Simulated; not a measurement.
# AlO+ (triplet): from Hartree-Fock to the top rungs, cc-pVDZ

Aim: climb from Hartree-Fock through coupled cluster for AlO+ (triplet) at one geometry and basis, and see what each rung misses.

Method: cc-pVDZ, core rule «outside noble gas», up to 6 orbitals frozen; program: unnamed code, Gaussian basis.

To be run: UHF; CCSD(T) on ROHF; CCSD(T) on UHF; BCCD(T) on ROHF; CISD; CCSDT(Q) on ROHF; CCSDT(Q) on UHF; CISDTQ; CCSDTQ on ROHF; CCSDTQ on UHF; Full CI.

9 further runs of the same task are left out: 5 for a known fault of the program, 4 set aside as unsound or not needed.

## 1. The geometry

The geometry is a PBE0/def2-TZVP stationary point (not a proven minimum).

2 atoms, charge 1, spin multiplicity 3.

Atoms are counted from 1 here; the program's logs count them from 0.

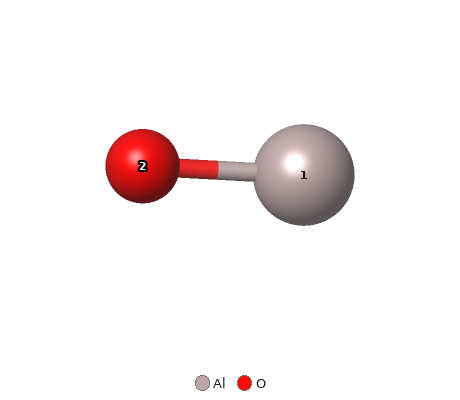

The geometry (aluminium light grey, oxygen red); atoms are numbered from 1 in the order of the file.

In the tables R marks a restricted open-shell determinant and U an unrestricted one; energies count from the table's Hartree-Fock row.

## 2. UHF

in.yaml reads:

```yaml
crystal:
  periodic: [false, false, false]
  atoms:
    - {symbol: Al, position_ang: [0.000000, 0.000000, 0.000000]}
    - {symbol: O, position_ang: [0.000000, 0.000000, 1.732900]}
basis:
  gaussian: {orbitals: cc-pVDZ}
total_charge: 1
magnetization: {spin_polarized: true, initial_magnetization: 2}
hamiltonian: {xc: hf}
output: {orbitals: {seedname: orbitals}}
```

The run is started by

```sh
$ dft run in.yaml --threads 1 --pin off --events-out ev --progress --plain --max-ram 4096MiB --backend cpu
```

The program printed:

```text
Functional definition: HF
  name "HF"
  cite "Fock, Z. Phys. 61, 126 (1930) doi:10.1007/BF01340294"
  parent pbe
  exchange = exact_x
  correlation = 0
309 factors; integrals over basis functions are off by at most 6.5e-4 eV
mean field evaluation 1: about -8604.9263 eV, gradient 3.6e1 eV
mean field evaluation 2: about -8604.9894 eV, gradient 3.6e1 eV
mean field evaluation 4: about -8610.9801 eV, gradient 2.4e0 eV
mean field evaluation 8: about -8611.1148 eV, gradient 1.9e-1 eV
mean field evaluation 16: about -8606.1001 eV, gradient 2.2e1 eV
mean field evaluation 32: about -8609.1767 eV, gradient 6.0e-1 eV
mean field evaluation 64: about -8610.9802 eV, gradient 2.4e0 eV
mean field -8611.11570337 eV, -316.4526652749 hartree, gradient 5.2e-5 eV, S^2 2.019397; 0 other end points of the search recorded, 0 dependent functions left out
reference -8611.11570337 eV, -316.4526652749 hartree; 11, 9 occupied and 21, 23 virtual orbitals, 309 factors
Total energy: -8611.11570337 eV, -316.4526652749 hartree
```

Wall time 0.27 s (1 thread of AMD EPYC 7R13, shared host).

From the report: ⟨S²⟩ of the determinant 2.019 (pure triplet: 2.00).

## 3. CCSD(T) on ROHF

in.yaml reads:

```yaml
crystal:
  periodic: [false, false, false]
  atoms:
    - {symbol: Al, position_ang: [0.000000, 0.000000, 0.000000]}
    - {symbol: O, position_ang: [0.000000, 0.000000, 1.732900]}
basis:
  gaussian: {orbitals: cc-pVDZ}
total_charge: 1
magnetization: {spin_polarized: false, initial_magnetization: 2}
correlation: {method: ccsd_t, electrons: outside_noble_gas}
output: {forces: true}
```

Same command.

The program printed:

```text
Functional definition: HF
  name "HF"
  cite "Fock, Z. Phys. 61, 126 (1930) doi:10.1007/BF01340294"
  parent pbe
  exchange = exact_x
  correlation = 0
309 factors; integrals over basis functions are off by at most 6.5e-4 eV
mean field evaluation 1: about -8605.0160 eV, gradient 4.7e1 eV
mean field evaluation 2: about -8605.0667 eV, gradient 4.6e1 eV
mean field evaluation 4: about -8610.3781 eV, gradient 9.8e0 eV
mean field evaluation 8: about -8610.9586 eV, gradient 4.0e-1 eV
mean field evaluation 16: about -8605.0168 eV, gradient 4.7e1 eV
mean field evaluation 32: about -8609.0381 eV, gradient 3.5e-7 eV
mean field evaluation 64: about -8609.0381 eV, gradient 3.6e-3 eV
mean field evaluation 96: about -8610.9470 eV, gradient 5.2e-1 eV
mean field evaluation 128: about -8609.3004 eV, gradient 9.5e-2 eV
mean field evaluation 160: about -8602.1736 eV, gradient 1.5e1 eV
mean field evaluation 192: about -8606.0113 eV, gradient 9.2e0 eV
mean field evaluation 224: about -8603.2414 eV, gradient 4.6e1 eV
mean field evaluation 256: about -8603.4525 eV, gradient 9.7e0 eV
mean field evaluation 288: about -8602.5045 eV, gradient 2.6e-1 eV
mean field evaluation 320: about -8610.9592 eV, gradient 9.3e-4 eV
mean field evaluation 352: about -8605.7131 eV, gradient 2.1e0 eV
mean field evaluation 384: about -8600.4772 eV, gradient 3.3e-1 eV
mean field evaluation 416: about -8601.0048 eV, gradient 3.2e1 eV
mean field evaluation 448: about -8603.8043 eV, gradient 3.0e1 eV
mean field evaluation 480: about -8609.0381 eV, gradient 2.1e-2 eV
mean field -8610.95915357 eV, -316.4469121761 hartree, gradient 1.4e-6 eV, S^2 2.000000; 7 other end points of the search recorded, 0 dependent functions left out
mean field evaluation 512: about -8611.1016 eV, gradient 7.8e-1 eV
mean field evaluation 544: about -8609.3959 eV, gradient 9.4e-2 eV
mean field evaluation 576: about -8607.4048 eV, gradient 7.4e0 eV
determinant -8610.95915357 eV, -316.4469121761 hartree, with singles and doubles -8615.96613956 eV, -316.6309155170 hartree
determinant -8609.30050961 eV, -316.3859581347 hartree, with singles and doubles -8614.23785100 eV, -316.5674020843 hartree
determinant -8609.03813200 eV, -316.3763159352 hartree, with singles and doubles -8613.63985134 eV, -316.5454260021 hartree
6 core orbitals not correlated: weight in the atoms' cores, before any rotation towards them, 1.000 or more for the frozen orbitals, at most 0.000 for the correlated occupied ones
reference -8610.95915357 eV, -316.4469121761 hartree; 5, 3 occupied and 21, 23 virtual orbitals, 309 factors
second order -4.51945728 eV of doubles, -0.08489341 eV of singles
cycle   1  -5.00953435 eV  change   -2.5e-3 eV  update   1.9e-3
cycle   2  -5.01099507 eV  change   -1.5e-3 eV  update   1.3e-3
cycle   3  -5.01125901 eV  change   -2.6e-4 eV  update   6.0e-4
cycle   4  -5.01126221 eV  change   -3.2e-6 eV  update   2.7e-4
cycle   5  -5.01164972 eV  change   -3.9e-4 eV  update   8.2e-5
cycle   6  -5.01177867 eV  change   -1.3e-4 eV  update   4.4e-5
cycle   7  -5.01178073 eV  change   -2.1e-6 eV  update   9.8e-6
cycle   8  -5.01177347 eV  change    7.3e-6 eV  update   5.0e-6
cycle   9  -5.01177071 eV  change    2.8e-6 eV  update   2.4e-6
cycle  10  -5.01177110 eV  change   -3.9e-7 eV  update   1.2e-6
cycle  11  -5.01177099 eV  change    1.1e-7 eV  update   4.5e-7
perturbative correction -0.13886105 eV, -0.0051030496 hartree
the calculation of the forces begins
Total energy: -8616.10978562 eV, -316.6361944125 hartree
Atom 0 at     0.000000     0.000000     0.000000 Å, force     0.000000     0.000000    -1.642642 eV/Å
Atom 1 at     0.000000     0.000000     1.732900 Å, force     0.000000     0.000000     1.642642 eV/Å
Dipole moment:    -0.000000    -0.000000    -0.947739 e Å
```

Run time: 1.9 s. Hardware: 1 thread of AMD EPYC 7R13, shared host.

From the report: correlation -5.1506 eV; T1 0.039; largest double amplitude 0.04.

## 4. CCSD(T) on UHF

in.yaml, as its differences from that of step 3:

```diff
@@ -8,3 +8,3 @@
 total_charge: 1
-magnetization: {spin_polarized: false, initial_magnetization: 2}
+magnetization: {spin_polarized: true, initial_magnetization: 2}
 correlation: {method: ccsd_t, electrons: outside_noble_gas}
```

The command is unchanged.

The program printed:

```text
Functional definition: HF
  name "HF"
  cite "Fock, Z. Phys. 61, 126 (1930) doi:10.1007/BF01340294"
  parent pbe
  exchange = exact_x
  correlation = 0
309 factors; integrals over basis functions are off by at most 6.5e-4 eV
mean field evaluation 1: about -8604.9263 eV, gradient 3.6e1 eV
mean field evaluation 2: about -8604.9894 eV, gradient 3.6e1 eV
mean field evaluation 4: about -8610.9801 eV, gradient 2.4e0 eV
mean field evaluation 8: about -8611.1148 eV, gradient 1.9e-1 eV
mean field evaluation 16: about -8604.9270 eV, gradient 3.6e1 eV
mean field evaluation 32: about -8611.1157 eV, gradient 6.2e-4 eV
mean field evaluation 64: about -8609.3961 eV, gradient 4.0e-4 eV
mean field evaluation 96: about -8609.1907 eV, gradient 1.1e-3 eV
mean field evaluation 128: about -8609.0359 eV, gradient 4.5e0 eV
mean field evaluation 160: about -8609.3711 eV, gradient 1.7e1 eV
mean field evaluation 192: about -8609.3642 eV, gradient 1.1e0 eV
mean field evaluation 224: about -8605.9057 eV, gradient 6.7e-1 eV
mean field evaluation 256: about -8604.2286 eV, gradient 1.5e1 eV
mean field evaluation 288: about -8609.6416 eV, gradient 3.8e0 eV
mean field evaluation 320: about -8605.9124 eV, gradient 7.6e-4 eV
mean field evaluation 352: about -8609.3960 eV, gradient 4.5e-2 eV
mean field evaluation 384: about -8606.4578 eV, gradient 6.7e0 eV
mean field evaluation 416: about -8604.4478 eV, gradient 5.9e-1 eV
mean field evaluation 448: about -8603.5014 eV, gradient 3.2e-4 eV
mean field evaluation 480: about -8601.8503 eV, gradient 6.7e0 eV
mean field evaluation 512: about -8602.8871 eV, gradient 1.5e-3 eV
mean field evaluation 544: about -8609.1907 eV, gradient 1.9e-3 eV
mean field evaluation 576: about -8605.0419 eV, gradient 1.1e-1 eV
mean field evaluation 608: about -8604.1645 eV, gradient 1.7e1 eV
mean field evaluation 640: about -8606.3197 eV, gradient 3.5e0 eV
mean field -8611.11570337 eV, -316.4526652749 hartree, gradient 2.4e-6 eV, S^2 2.019396; 10 other end points of the search recorded, 0 dependent functions left out
determinant -8611.11570337 eV, -316.4526652749 hartree, with singles and doubles -8615.97646768 eV, -316.6312950687 hartree
determinant -8609.39609888 eV, -316.3894709754 hartree, with singles and doubles -8614.24028342 eV, -316.5674914737 hartree
determinant -8609.19067036 eV, -316.3819216167 hartree, with singles and doubles -8613.64270327 eV, -316.5455308086 hartree
6 core orbitals not correlated: weight in the atoms' cores, before any rotation towards them, 1.000 or more for the frozen orbitals, at most 0.000 for the correlated occupied ones
reference -8611.11570337 eV, -316.4526652749 hartree; 5, 3 occupied and 21, 23 virtual orbitals, 309 factors
second order -4.45305371 eV of doubles, -0.00000000 eV of singles
cycle   1  -4.86214375 eV  change   -1.4e-3 eV  update   1.4e-3
cycle   2  -4.86311551 eV  change   -9.7e-4 eV  update   1.0e-3
cycle   3  -4.86314524 eV  change   -3.0e-5 eV  update   4.1e-4
cycle   4  -4.86320490 eV  change   -6.0e-5 eV  update   1.6e-4
cycle   5  -4.86340987 eV  change   -2.0e-4 eV  update   4.4e-5
cycle   6  -4.86346594 eV  change   -5.6e-5 eV  update   2.3e-5
cycle   7  -4.86345990 eV  change    6.0e-6 eV  update   9.1e-6
cycle   8  -4.86345033 eV  change    9.6e-6 eV  update   4.5e-6
cycle   9  -4.86344793 eV  change    2.4e-6 eV  update   2.0e-6
cycle  10  -4.86344826 eV  change   -3.3e-7 eV  update   8.1e-7
perturbative correction -0.13051857 eV, -0.0047964688 hartree
the calculation of the forces begins
Total energy: -8616.10967019 eV, -316.6361901706 hartree
Atom 0 at     0.000000     0.000000     0.000000 Å, force     0.000000    -0.000000    -1.627374 eV/Å
Atom 1 at     0.000000     0.000000     1.732900 Å, force     0.000000     0.000000     1.627374 eV/Å
Dipole moment:    -0.000000    -0.000000    -0.949545 e Å
```

Run time: 2 s. Hardware: 1 thread of AMD EPYC 7R13, shared host.

From the report: ⟨S²⟩ of the determinant 2.019 (pure triplet: 2.00); correlation -4.9940 eV; T1 0.028; largest double amplitude 0.05.

## 5. BCCD(T) on ROHF

in.yaml reads:

```yaml
crystal:
  periodic: [false, false, false]
  atoms:
    - {symbol: Al, position_ang: [0.000000, 0.000000, 0.000000]}
    - {symbol: O, position_ang: [0.000000, 0.000000, 1.732900]}
basis:
  gaussian: {orbitals: cc-pVDZ}
total_charge: 1
magnetization: {spin_polarized: false, initial_magnetization: 2}
correlation: {method: bccd_t, electrons: outside_noble_gas}
```

The command is unchanged.

The program printed:

```text
Functional definition: HF
  name "HF"
  cite "Fock, Z. Phys. 61, 126 (1930) doi:10.1007/BF01340294"
  parent pbe
  exchange = exact_x
  correlation = 0
309 factors; integrals over basis functions are off by at most 6.5e-4 eV
mean field evaluation 1: about -8605.0160 eV, gradient 4.7e1 eV
mean field evaluation 2: about -8605.0667 eV, gradient 4.6e1 eV
mean field evaluation 4: about -8610.3781 eV, gradient 9.8e0 eV
mean field evaluation 8: about -8610.9586 eV, gradient 4.0e-1 eV
mean field evaluation 16: about -8605.0168 eV, gradient 4.7e1 eV
mean field evaluation 32: about -8609.0381 eV, gradient 3.5e-7 eV
mean field evaluation 64: about -8609.0381 eV, gradient 3.6e-3 eV
mean field evaluation 96: about -8610.9470 eV, gradient 5.2e-1 eV
mean field evaluation 128: about -8609.3004 eV, gradient 9.5e-2 eV
mean field evaluation 160: about -8602.1736 eV, gradient 1.5e1 eV
mean field evaluation 192: about -8606.0113 eV, gradient 9.2e0 eV
mean field evaluation 224: about -8603.2414 eV, gradient 4.6e1 eV
mean field evaluation 256: about -8603.4525 eV, gradient 9.7e0 eV
mean field evaluation 288: about -8602.5045 eV, gradient 2.6e-1 eV
mean field evaluation 320: about -8610.9592 eV, gradient 9.3e-4 eV
mean field evaluation 352: about -8605.7131 eV, gradient 2.1e0 eV
mean field evaluation 384: about -8600.4772 eV, gradient 3.3e-1 eV
mean field evaluation 416: about -8601.0048 eV, gradient 3.2e1 eV
mean field evaluation 448: about -8603.8043 eV, gradient 3.0e1 eV
mean field evaluation 480: about -8609.0381 eV, gradient 2.1e-2 eV
mean field -8610.95915357 eV, -316.4469121761 hartree, gradient 1.4e-6 eV, S^2 2.000000; 7 other end points of the search recorded, 0 dependent functions left out
mean field evaluation 512: about -8611.1016 eV, gradient 7.8e-1 eV
mean field evaluation 544: about -8609.3959 eV, gradient 9.4e-2 eV
mean field evaluation 576: about -8607.4048 eV, gradient 7.4e0 eV
determinant -8610.95915357 eV, -316.4469121761 hartree, with singles and doubles -8615.96613956 eV, -316.6309155170 hartree
determinant -8609.30050961 eV, -316.3859581347 hartree, with singles and doubles -8614.23785100 eV, -316.5674020843 hartree
determinant -8609.03813200 eV, -316.3763159352 hartree, with singles and doubles -8613.63985134 eV, -316.5454260021 hartree
6 core orbitals not correlated: weight in the atoms' cores, before any rotation towards them, 1.000 or more for the frozen orbitals, at most 0.000 for the correlated occupied ones
reference -8610.95915357 eV, -316.4469121761 hartree; 5, 3 occupied and 21, 23 virtual orbitals, 309 factors
second order -4.51945728 eV of doubles, -0.08489341 eV of singles
cycle   1  -4.98731575 eV  change    2.0e-2 eV  update   2.1e-2
cycle   2  -4.99049732 eV  change   -3.2e-3 eV  update   6.5e-3
cycle   3  -4.99372322 eV  change   -3.2e-3 eV  update   3.5e-3
cycle   4  -4.99115154 eV  change    2.6e-3 eV  update   1.8e-3
cycle   5  -4.99154088 eV  change   -3.9e-4 eV  update   1.1e-3
cycle   6  -4.99180345 eV  change   -2.6e-4 eV  update   5.3e-4
cycle   7  -4.99176689 eV  change    3.7e-5 eV  update   2.1e-4
cycle   8  -4.99175223 eV  change    1.5e-5 eV  update   6.0e-5
cycle   9  -4.99174990 eV  change    2.3e-6 eV  update   2.4e-5
cycle  10  -4.99174949 eV  change    4.1e-7 eV  update   9.3e-6
perturbative correction -0.15503654 eV, -0.0056974878 hartree
Total energy: -8616.10593961 eV, -316.6360530742 hartree
```

It took 1.7 s on 1 thread of AMD EPYC 7R13, shared host.

From the report: correlation -5.1468 eV; largest double amplitude 0.05.

## 6. CISD

in.yaml, as its differences from that of step 5:

```diff
@@ -9,2 +9,2 @@
 magnetization: {spin_polarized: false, initial_magnetization: 2}
-correlation: {method: bccd_t, electrons: outside_noble_gas}
+correlation: {active_space: {ras: {orbitals: [3, 2, 21], electrons: 8, max_holes: 2, max_particles: 2}, fixed_orbitals: true}}
```

Launched as before.

The program printed:

```text
Functional definition: HF
  name "HF"
  cite "Fock, Z. Phys. 61, 126 (1930) doi:10.1007/BF01340294"
  parent pbe
  exchange = exact_x
  correlation = 0
309 factors; integrals over basis functions are off by at most 6.5e-4 eV
mean field evaluation 1: about -8605.0160 eV, gradient 4.7e1 eV
mean field evaluation 2: about -8605.0667 eV, gradient 4.6e1 eV
mean field evaluation 4: about -8610.3781 eV, gradient 9.8e0 eV
mean field evaluation 8: about -8610.9586 eV, gradient 4.0e-1 eV
mean field evaluation 16: about -8605.1434 eV, gradient 3.1e1 eV
mean field evaluation 32: about -8610.9592 eV, gradient 1.4e-3 eV
mean field evaluation 64: about -8605.0665 eV, gradient 4.6e1 eV
mean field evaluation 96: about -8610.9588 eV, gradient 1.7e-1 eV
mean field -8610.95915357 eV, -316.4469121761 hartree, gradient 1.4e-6 eV, S^2 2.000000; 7 other end points of the search recorded, 0 dependent functions left out
reference -8610.95915357 eV, -316.4469121761 hartree; 11, 9 occupied and 21, 23 virtual orbitals, 309 factors
state -8615.78513579 eV, -316.6242637512 hartree
Total energy: -8615.78513579 eV, -316.6242637512 hartree
```

It took 0.88 s on 1 thread of AMD EPYC 7R13, shared host.

From the report: 9,568 determinants.

## 7. CCSDT(Q) on ROHF

in.yaml, as its differences from that of step 6:

```diff
@@ -9,2 +9,2 @@
 magnetization: {spin_polarized: false, initial_magnetization: 2}
-correlation: {active_space: {ras: {orbitals: [3, 2, 21], electrons: 8, max_holes: 2, max_particles: 2}, fixed_orbitals: true}}
+correlation: {method: ccsdt_q, electrons: outside_noble_gas}
```

Same command.

The program printed:

```text
Functional definition: HF
  name "HF"
  cite "Fock, Z. Phys. 61, 126 (1930) doi:10.1007/BF01340294"
  parent pbe
  exchange = exact_x
  correlation = 0
541 factors; integrals over basis functions are off by at most 1.9e-7 eV
mean field evaluation 1: about -8605.0157 eV, gradient 4.7e1 eV
mean field evaluation 2: about -8605.0667 eV, gradient 4.6e1 eV
mean field evaluation 4: about -8610.3781 eV, gradient 9.8e0 eV
mean field evaluation 8: about -8610.9587 eV, gradient 4.0e-1 eV
mean field evaluation 16: about -8605.0164 eV, gradient 4.7e1 eV
mean field evaluation 32: about -8609.0382 eV, gradient 3.5e-7 eV
mean field evaluation 64: about -8609.0382 eV, gradient 3.6e-3 eV
mean field evaluation 96: about -8610.9471 eV, gradient 5.2e-1 eV
mean field evaluation 128: about -8609.3005 eV, gradient 9.5e-2 eV
mean field evaluation 160: about -8602.1737 eV, gradient 1.5e1 eV
mean field evaluation 192: about -8606.3032 eV, gradient 1.0e1 eV
mean field evaluation 224: about -8609.1760 eV, gradient 3.6e0 eV
mean field evaluation 256: about -8602.5532 eV, gradient 1.6e1 eV
mean field evaluation 288: about -8602.5048 eV, gradient 3.1e-2 eV
mean field evaluation 320: about -8610.9592 eV, gradient 9.9e-4 eV
mean field evaluation 352: about -8605.7475 eV, gradient 4.6e-1 eV
mean field evaluation 384: about -8600.4778 eV, gradient 4.5e-2 eV
mean field evaluation 416: about -8605.0964 eV, gradient 3.0e1 eV
mean field evaluation 448: about -8605.6368 eV, gradient 4.6e0 eV
mean field evaluation 480: about -8609.0382 eV, gradient 6.2e-4 eV
mean field -8610.95924267 eV, -316.4469154502 hartree, gradient 1.4e-6 eV, S^2 2.000000; 7 other end points of the search recorded, 0 dependent functions left out
mean field evaluation 512: about -8611.1150 eV, gradient 1.9e-1 eV
mean field evaluation 544: about -8609.3962 eV, gradient 7.0e-4 eV
mean field evaluation 576: about -8605.0142 eV, gradient 6.5e-1 eV
determinant -8610.95924267 eV, -316.4469154502 hartree, with singles and doubles -8615.96623341 eV, -316.6309189662 hartree
determinant -8609.30060958 eV, -316.3859618084 hartree, with singles and doubles -8614.23795411 eV, -316.5674058732 hartree
determinant -8609.03822114 eV, -316.3763192112 hartree, with singles and doubles -8613.63995755 eV, -316.5454299050 hartree
6 core orbitals not correlated: weight in the atoms' cores, before any rotation towards them, 1.000 or more for the frozen orbitals, at most 0.000 for the correlated occupied ones
reference -8610.95924267 eV, -316.4469154502 hartree; 5, 3 occupied and 21, 23 virtual orbitals, 541 factors
second order -4.51946917 eV of doubles, -0.08489272 eV of singles
cycle   1  -4.76476937 eV  change   -1.6e-1 eV  update   8.8e-2
cycle   2  -4.95877388 eV  change   -1.9e-1 eV  update   5.0e-2
cycle   3  -5.16132941 eV  change   -2.0e-1 eV  update   3.3e-2
cycle   4  -5.17564742 eV  change   -1.4e-2 eV  update   1.5e-2
cycle   5  -5.15519088 eV  change    2.0e-2 eV  update   9.6e-3
cycle   6  -5.16598187 eV  change   -1.1e-2 eV  update   4.5e-3
cycle   7  -5.17238280 eV  change   -6.4e-3 eV  update   2.5e-3
cycle   8  -5.17188744 eV  change    5.0e-4 eV  update   1.2e-3
cycle   9  -5.17173486 eV  change    1.5e-4 eV  update   5.8e-4
cycle  10  -5.17206743 eV  change   -3.3e-4 eV  update   3.4e-4
cycle  11  -5.17186414 eV  change    2.0e-4 eV  update   2.2e-4
cycle  12  -5.17205510 eV  change   -1.9e-4 eV  update   1.3e-4
cycle  13  -5.17212959 eV  change   -7.4e-5 eV  update   8.3e-5
cycle  14  -5.17211331 eV  change    1.6e-5 eV  update   3.1e-5
cycle  15  -5.17212146 eV  change   -8.2e-6 eV  update   1.8e-5
cycle  16  -5.17213064 eV  change   -9.2e-6 eV  update   1.1e-5
cycle  17  -5.17213181 eV  change   -1.2e-6 eV  update   6.7e-6
cycle  18  -5.17213732 eV  change   -5.5e-6 eV  update   4.2e-6
cycle  19  -5.17213997 eV  change   -2.7e-6 eV  update   2.4e-6
cycle  20  -5.17214061 eV  change   -6.4e-7 eV  update   1.4e-6
cycle  21  -5.17214087 eV  change   -2.5e-7 eV  update   9.1e-7
cycle  22  -5.17214125 eV  change   -3.8e-7 eV  update   5.0e-7
cycle  23  -5.17214147 eV  change   -2.2e-7 eV  update   2.8e-7
perturbative correction -0.01108395 eV, -0.0004073276 hartree
Total energy: -8616.14246808 eV, -316.6373954709 hartree
```

Wall time 5.5 s (1 thread of AMD EPYC 7R13, shared host).

From the report: correlation -5.1832 eV; T1 0.041; largest double amplitude 0.06.

(Part 1 of 2 ends here.)
